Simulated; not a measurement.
**BN (P6_3mc):H_i (6-fold void), thermodynamic levels from a 128-atom cell**

Charge states of H_i (6-fold void) in BN (P6_3mc), set against the band edges. Model: a cell of 128 host atoms with 1 H put in.

Calculated with an electronic-structure code; place-levels on r2SCAN runs: charge-transition levels and formation energies with image-charge correction and potential alignment at the atomic sites; PAW set soft_1.

## (1) Starting point

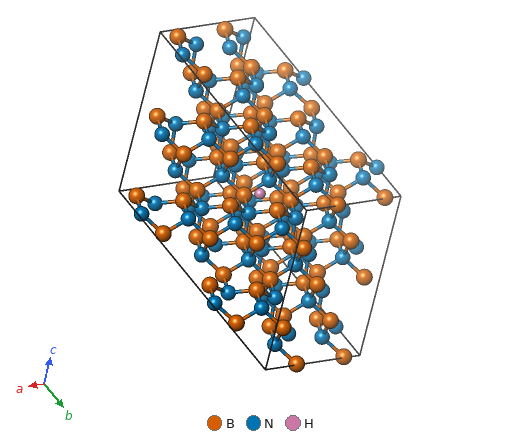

The cell as given, slightly off an axis (boron orange, nitrogen blue, hydrogen pink). Some periodic images of atoms are drawn too.

The cell holds 129 atoms: 64 B, 64 N and 1 H. Cell: a = 12.182 Å, b = 12.182 Å, c = 9.832 Å, α = 126.2°, β = 126.2°, γ = 92.6°. It derives from BN (space group P6_3mc). Nearest the centre at fractional (0.047, 0.047, 0.000): H129 at 0.00 Å, B116 at 1.67 Å, N58 at 1.67 Å, B1 at 1.67 Å, N11 at 1.67 Å, B67 at 1.67 Å, N9 at 1.67 Å, B87 at 1.97 Å.

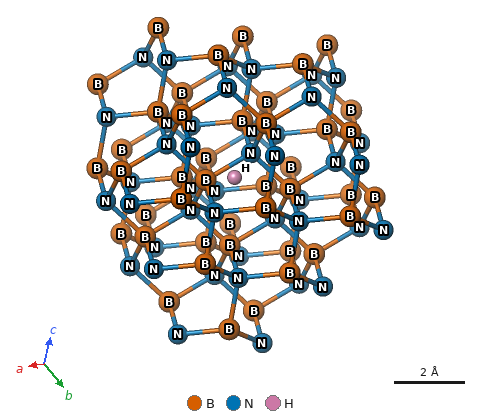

The atoms within 5 Å of the centre.

Known beforehand: the electronic dielectric constant, (4.59, 4.59, 4.76), and the static one, (6.67, 6.67, 7.23), computed on the host (DFPT, PBEsol, on the r2SCAN cell), and a cell off the functional's own equilibrium shifts the ionic part.

The cell's shortest repeat is 9.8 Å.

## (2) The runs of each charge state

A transition level is the Fermi level at which two charge states cost the same, so each charge needs its own total energy, at its own relaxed structure.

Random displacements of about 0.05 Å break the site symmetry at the start, so that the relaxation can reach a distorted minimum if there is one. Forces are taken at one point at (¼, ¼, ¼). The cell holds 1 electron more than the neutral one, with a uniform background that keeps it neutral on the whole.

The sampling was tested on the host first: at the k-points planned (1x1x1 shifted 0.25 0.25 0.25) its energy lies -0.007 eV an atom from the dense-mesh value, under the bound of 0.02 eV set for this test; that bounds the host's error, not the defect's.

One of the inputs; charge, spin and start change from state to state.

The input, qm1.relax/input.yaml:

```yaml
crystal:
  lattice:
    - [-3.81497882, 2.20257905, 4.20687859]
    - [3.81497882, -2.20257905, 4.20687859]
    - [1.27165961, 2.20257905, -4.20687859]
  atoms:
    - { symbol: B, position: [0.33368227, 0.16701561, 0.5] }
    - { symbol: B, position: [0.33368227, 0.66701561, 0.0] }
    - { symbol: B, position: [0.83368227, 0.16701561, 0.0] }
    - { symbol: B, position: [0.83368227, 0.66701561, 0.5] }
    - { symbol: B, position: [0.41701561, 0.08368227, 0.0] }
    - { symbol: B, position: [0.41701561, 0.58368227, 0.5] }
    - { symbol: B, position: [0.91701561, 0.08368227, 0.5] }
    - { symbol: B, position: [0.91701561, 0.58368227, 0.0] }
    - { symbol: "N", position: [0.02098439, 0.35431773, 0.0] }
    - { symbol: "N", position: [0.02098439, 0.85431773, 0.5] }
    - { symbol: "N", position: [0.52098439, 0.35431773, 0.5] }
    - { symbol: "N", position: [0.52098439, 0.85431773, 0.0] }
    - { symbol: "N", position: [0.10431773, 0.27098439, 0.5] }
    - { symbol: "N", position: [0.10431773, 0.77098439, 0.0] }
    - { symbol: "N", position: [0.60431773, 0.27098439, 0.0] }
    - { symbol: "N", position: [0.60431773, 0.77098439, 0.5] }
  supercell: [2, 2, 2]
  defects: [{ interstitial: { symbol: H, position: [0.047, 0.047, 0.0] } }]
total_charge: -1
basis:
  ecutwfc: 500
  xc_grid: 2
hamiltonian:
  xc: r2scan
  pseudopotentials: { kind: paw, paw: { folder: soft_1 } }
kpoints:
  mp_grid: { grid: [1, 1, 1], shift: [0.25, 0.25, 0.25] }
scf:
  occupations: { method: fixed }
  max_iter: 80
output:
  forces: true
  charged_corrections: { epsilon: [4.59, 4.59, 4.76], static_epsilon: [6.67, 6.67, 7.23] }
relax:
  f_tol: 0.02
  max_steps: 80
  random_displacement: { amplitude: 0.05, seed: 6600 }
checkpoint:
  write: "../qm1.relax.run"
  compress: false
  write_wavefunctions: true
  write_every: 100000
```

Launch:

```console
$ dft run input.yaml --threads 8 --pin off --max-ram 22609MiB --backend cpu --events-out ev --progress --plain --runs-dir out
```

Defect states can disperse in a cell of this size, so the energy is taken again at a 2×2×2 shifted mesh, on the relaxed structure.

The run of this state that the levels use, under r2SCAN:

The input, qm1.point/input.yaml:

```yaml
crystal:
  checkpoint: "../qm1.relax.run"
  host: checkpoint
total_charge: -1
basis:
  ecutwfc: 500
  xc_grid: 2
hamiltonian:
  xc: r2scan
  pseudopotentials: { kind: paw, paw: { folder: soft_1 } }
kpoints:
  mp_grid: { grid: [2, 2, 2], shift: [0.5, 0.5, 0.5] }
scf:
  occupations: { method: fermi_dirac, width: 0.01 }
  max_iter: 80
output:
  forces: true
  eigenvalues: true
  charged_corrections:
    epsilon: [4.59, 4.59, 4.76]
    static_epsilon: [6.67, 6.67, 7.23]
    defect_position: [0.047, 0.047, 0.0]
  eigenstates: { localisation: true }
  populations: true
  band_densities: [{ bands: [v1, v1] }, { bands: [c1, c1] }]
  write_density: true
  write_potential: true
  volumetric_format: npy
  elf: true
checkpoint:
  read: "../qm1.relax.run"
  write: "../qm1.point.run"
  compress: false
  write_wavefunctions: false
  write_every: 100000
```

Relaxations under r2SCAN at one point at (¼, ¼, ¼); times on 8 threads of Arm Neoverse V2, shared host:

```
charge  moment (μB)  occupations    outcome  steps  largest displacement against the far atoms (Å)     time
    −1            0        fixed  converged     11                                            0.44  5.3 min
     0            1        fixed  converged      5                                            0.17  5.9 min
    +1            0        fixed  converged     17                                            1.15  6.9 min
```

Single points under r2SCAN at a 2×2×2 shifted mesh; times on 8 threads of Arm Neoverse V2, shared host:

```
charge  moment (μB)  occupations    outcome     time
    −1            0  fermi-dirac  converged  8.7 min
     0            1  fermi-dirac  converged  4.9 min
    +1            0  fermi-dirac  converged  2.2 min
```

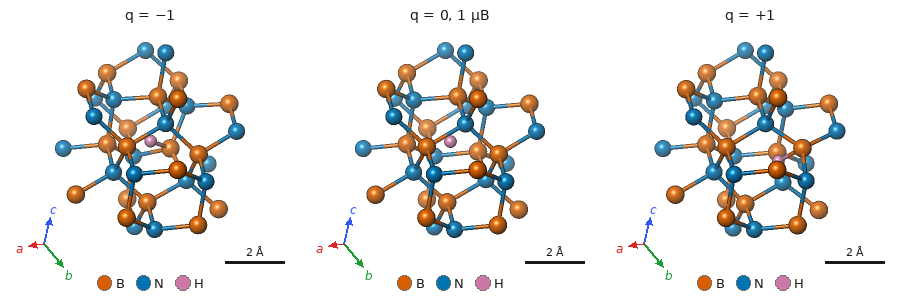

The structures near the centre after relaxation with r2SCAN, by charge. Bonds to atoms that aren't drawn are left out.

Distances (Å) from H129 to the nearest atoms after relaxation with r2SCAN:

```
charge  moment (μB)      1.      2.      3.      4.      5.      6.
    −1            0  B 1.14  B 1.58  B 1.58  N 1.81  N 1.81  N 1.82
     0            1  B 1.59  B 1.59  B 1.59  N 1.78  N 1.78  N 1.78
    +1            0  N 1.01  B 1.40  N 1.73  B 1.86  B 1.87  N 2.23
```

## (3) place-levels, r2SCAN

A charged cell interacts with its images and the background, and its potential has another zero than the host's. place-levels removes the first by a point-charge model, screened by the static dielectric constant since the ions have relaxed around the charge, and the second by comparing potentials at atoms far from the defect.

The host is a run of the defect-free crystal in the same cutoffs, grids and k-points, so that basis and sampling errors cancel in part in the differences. Its band edges come from a run of the primitive cell that searches the zone for them. The host is run in a cell of 16 atoms on a matching mesh. Chemical potentials are energies per atom of H (H2 molecule), run with the same functional and cutoff.

The input, levels.point.yaml:

```yaml
host:
  run: host.point.run
  levels_from: { run: edges.point.run }
states: [qm1.point.run, q0_M1.point.run, qp1.point.run]
geometry_from:
  qm1.point.run: qm1.relax.run
  q0_M1.point.run: q0_M1.relax.run
  qp1.point.run: qp1.relax.run
  host.point.run: host.relax.run
chemical_potentials:
  H:
    energy: -15.945394
    dataset: "<sha256 of the dataset>"
epsilon: [4.59, 4.59, 4.76]
static_epsilon: [6.67, 6.67, 7.23]
vertical:
  - { from: qm1.point.run, to: qm1.point_neutral.run }
  - { from: qp1.point.run, to: qp1.point_neutral.run }
```

Launch:

```console
$ dft place-levels levels.point.yaml -- --threads 8 --pin off --max-ram 22609MiB
```

Numbers of over 12 decimals in the logs are rounded to 6 here.

The program printed:

```text
[... repeated set-up lines and file paths are left out, and long positions are rounded to six places ...]
(+1/0) 3.153 eV above the valence edge, 2.566 eV under the conduction edge; not on the lower envelope
(0/-1) 2.981 eV above the valence edge, 2.738 eV under the conduction edge; not on the lower envelope
(+1/-1) 3.067 eV above the valence edge, 2.652 eV under the conduction edge: charges between them are lowest nowhere
formation energy of charge +1: +2.142 eV with the Fermi level at the valence edge
formation energy of charge 0: +5.295 eV with the Fermi level at the valence edge
formation energy of charge -1: +8.276 eV with the Fermi level at the valence edge
vertical -1 to 0: no energy, since no alignment is typed
  the change from vertical[0].from (qm1.point.run) to vertical[0].to (qm1.point_neutral.run): by its potential at epsilon [4.59, 4.59, 4.76] it stands at 0.951 0.072 1.000, with an rms radius of about 1.7 Å (1.1 1.0 0.8 Å across the planes of the cell's [...]
vertical +1 to 0: no energy, since no alignment is typed
  the change from vertical[1].from (qp1.point.run) to vertical[1].to (qp1.point_neutral.run): by its potential at epsilon [4.59, 4.59, 4.76] it stands at 0.255 0.305 0.297, with an rms radius of about 1.8 Å (1.2 0.8 1.0 Å across the planes of the cell's [...]
  edges by r2scan of host.levels_from (edges.point.run), its mesh sampled to repeats of 29.45 Å (the valence edge +0.104 eV and the conduction edge -0.328 eV from those of the host's own run), gap 5.719 eV; the host is sampled to repeats of 20.35 Å
  the defect's cells are sampled to repeats of 20.35 Å, like sampling
  charge +1: -34839.1537 eV with its correction of +0.339 eV, at epsilon [6.67, 6.67, 7.23], aligned at sites: -0.0134 eV, mean over 44 atomic sites at or beyond 4.92 Å from the defect at [0.0470, 0.0470, 0.0000], with -0.002535 for the charge's moments and [...]
  charge 0: +0.000 eV for its dipole among its images, +0.001 omitted
  charge -1: -34810.5874 eV with its correction of +0.260 eV, at epsilon [6.67, 6.67, 7.23], aligned at sites: +0.0724 eV, mean over 44 atomic sites at or beyond 4.92 Å from the defect at [0.0470, 0.0470, 0.0000], with -0.007949 for the charge's moments and [...]
  of states[2] (qp1.point.run): it parts from the run at its places by a charge that spreads by about 1 Å along one vector (0.9 Å or more is wide), by its potential at epsilon [4.59, 4.59, 4.76], taken for that of held ions (one typed too small widens it), [...]
  of states[1] (q0_M1.point.run): stability_check_not_made
  of states[0] (qm1.point.run): the far atoms show a dipole or second moment of the defect's charge, for which the correction takes or leaves out 0.051 eV: further moments aren't read, and the relaxed atoms' own pattern can pass for one, so compare a larger [...]
  of vertical[0].to (qm1.point_neutral.run): stability_check_not_made
  of vertical[1].from (qp1.point.run): it parts from the run at its places by a charge that spreads by about 1 Å along one vector (0.9 Å or more is wide), by its potential at epsilon [4.59, 4.59, 4.76], taken for that of held ions (one typed too small widens [...]
  of vertical[1].to (qp1.point_neutral.run): stability_check_not_made
```

Run time: 0.42 s. Hardware: 8 threads of Arm Neoverse V2, shared host.

Under r2SCAN the gap is 5.72 eV, (+1/0) 3.15, (0/−1) 2.98 eV; the steps are inverted, so the lowest state changes at (+1/−1) 3.07 eV.

Levels between the charges placed, in eV above the valence top:

```
        gap (eV)  (+1/0)  (0/−1)
r2SCAN      5.72    3.15    2.98
```

Corrections by state:

```
charge  moment (μB)  image terms and alignment (eV)  band filling (eV)                               ε used  over the lowest of its charge, as the program ranks them, band filling apart (eV)
    +1          0.0                           0.339                  -  principal values (6.67, 6.67, 7.23)                                                                              0.000
     0          1.0                           0.000                  -                                    -                                                                              0.000
    −1          0.0                           0.260                  -  principal values (6.67, 6.67, 7.23)                                                                              0.000
```

The charged structures listed were also run neutral, and place-levels reads from each pair, by the potential or the spins, how wide the charge is by which they differ; that can be the carrier of either run.

```
charge  rms radius (Å)  spread where it is widest against the cell (Å)  wide from (Å)  reading
    +1             1.8                                            1.02           0.88     wide
    −1             1.7                                            0.81           0.88   narrow
```

The neutral runs of these pairs need not share the spin of the lowest neutral state, and very wide values only mean spread over the cell.

From the program's caveats on the states, each cut to its opening words:

- charge +1: it parts from the run at its places by a charge that spreads by about 1 Å along one vector (0.9 Å or more is wide), by its potential at epsilon [4.59, 4.59, [...]
- charge 0 (1 μB): flagged: stability check not made
- charge −1: the far atoms show a dipole or second moment of the defect's charge, for which the correction takes or leaves out 0.051 eV: further moments aren't read, and [...]

The host's formation energy from the elements is -1.301 eV per atom; it sets how far the chemical potentials can move.

Limit set by the element alone; other compounds of these elements are not counted. Chemical potentials from the elements' reference states: B 0.00 eV, N -2.60 eV, H 0.00 eV. Formation energy by charge state (B-rich; gap 5.72 eV):

```
charge  at valence top (eV)  at conduction bottom (eV)  correction included (eV)
    +1                 2.14                       7.86                      0.34
     0                 5.30                       5.30                      0.00
    −1                 8.28                       2.56                      0.26
```

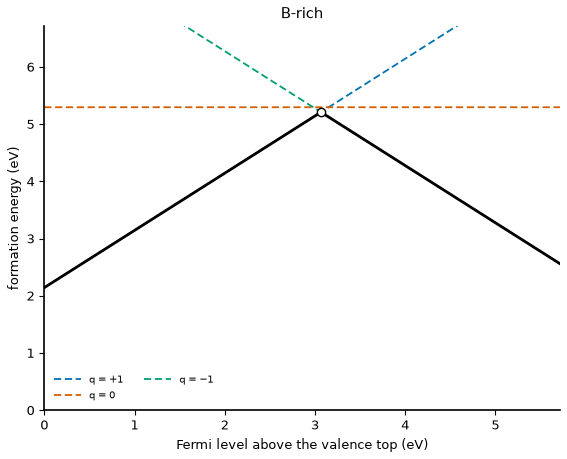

Formation energy against Fermi level; the thick line follows the lowest charge state and circles mark the transition levels.

Limit set by the element alone; other compounds of these elements are not counted. Chemical potentials from the elements' reference states: N 0.00 eV, B -2.60 eV, H 0.00 eV. Formation energy by charge state (N-rich; gap 5.72 eV):

```
charge  at valence top (eV)  at conduction bottom (eV)  correction included (eV)
    +1                 2.14                       7.86                      0.34
     0                 5.30                       5.30                      0.00
    −1                 8.28                       2.56                      0.26
```

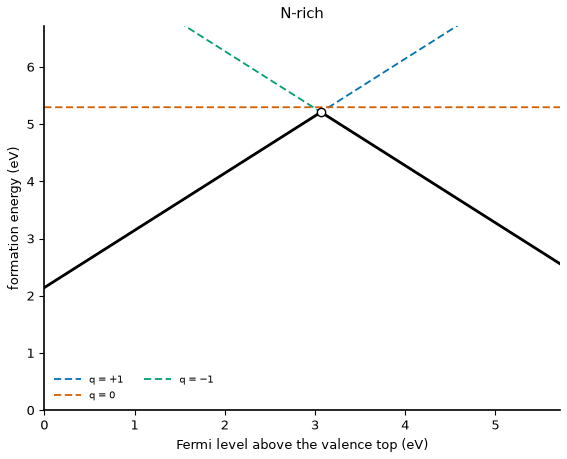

Formation energy against Fermi level; the thick line follows the lowest charge state and circles mark the transition levels.

Charge transition levels, in eV, zero at the valence-band top of the host:

```
                   conduction bottom  valence top
H_i (6-fold void)               5.72         0.00
```

```
                     level  energy (eV)
H_i (6-fold void)  (+1/−1)         3.07
```

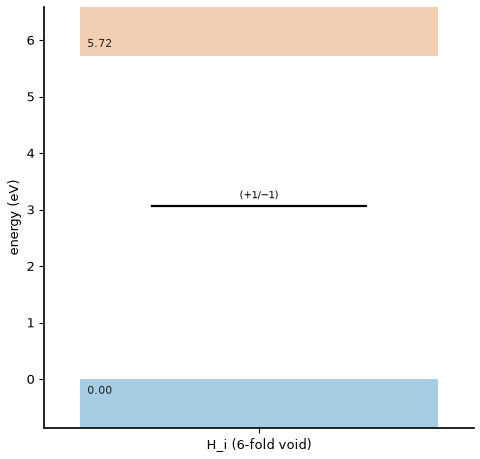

Charge transition levels. Shaded: valence and conduction bands.

(Part 1 of 2 ends here.)

[Logs are printed without paths, hosts, clocks, repeated set-up lines and the standing remarks that a program may print on its own settings, such as how far it seeks lower states.]

[Hosts, paths, dates, database ids (printed as entryN), source tags and the programs' standing remarks are cut or masked in the printed files.]

[Where a table of states has a column of steps, it counts the stored structures, which are thinned; the runs took as many ionic steps or more.]

[A defect's name tells the site on which it was built; relaxed atoms can leave that site.]

[For some hosts the program warned that the k-mesh of the response run may be too coarse for force constants and the static dielectric constant; such warnings are not shown here.]
